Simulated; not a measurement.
# Magnons of Fe

Iron-alpha (Fe), cubic, space group Im3̄m (No. 229), with a = 2.866 Å. Magnons computed with PBEsol, from exchange couplings between the atomic moments.

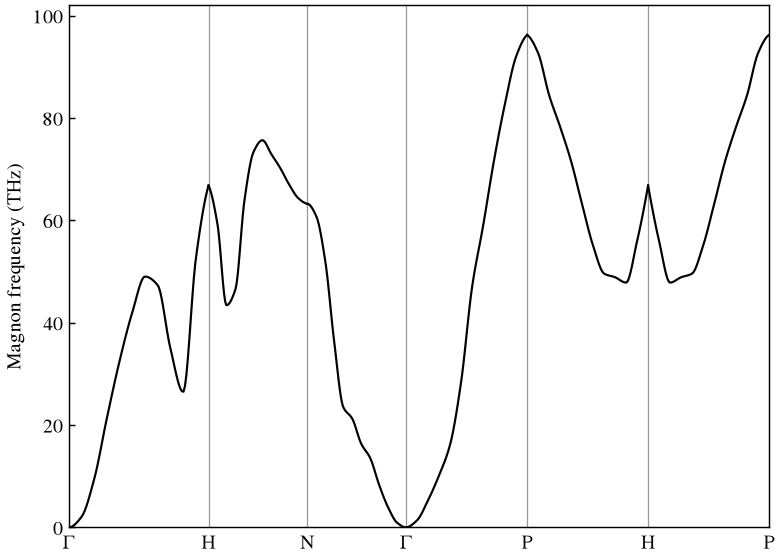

The order computed is ferromagnetic, with moments of 2.27 μB on Fe. It is the lowest of the few orders that were tried for this material, which needn't be the order found in nature. The one branch reaches up to 96.26 THz, at P. From Γ towards H the energy starts as the square of the wavevector, as it should in a ferromagnet. Spin–orbit coupling, which would open a small gap at Γ, and the damping by electron–hole excitations are left out. In a metal that damping can wash out the upper part of the spectrum.

Measured cost: 4.1 min on 4 threads of Arm Neoverse V2, shared host (SCF, exchange couplings and bands, from a saved state, PBEsol, spin-polarised, Fe, 1 atom, k-mesh 22×22×22, cutoff 420 eV). The earlier runs whose files it reads are not counted.
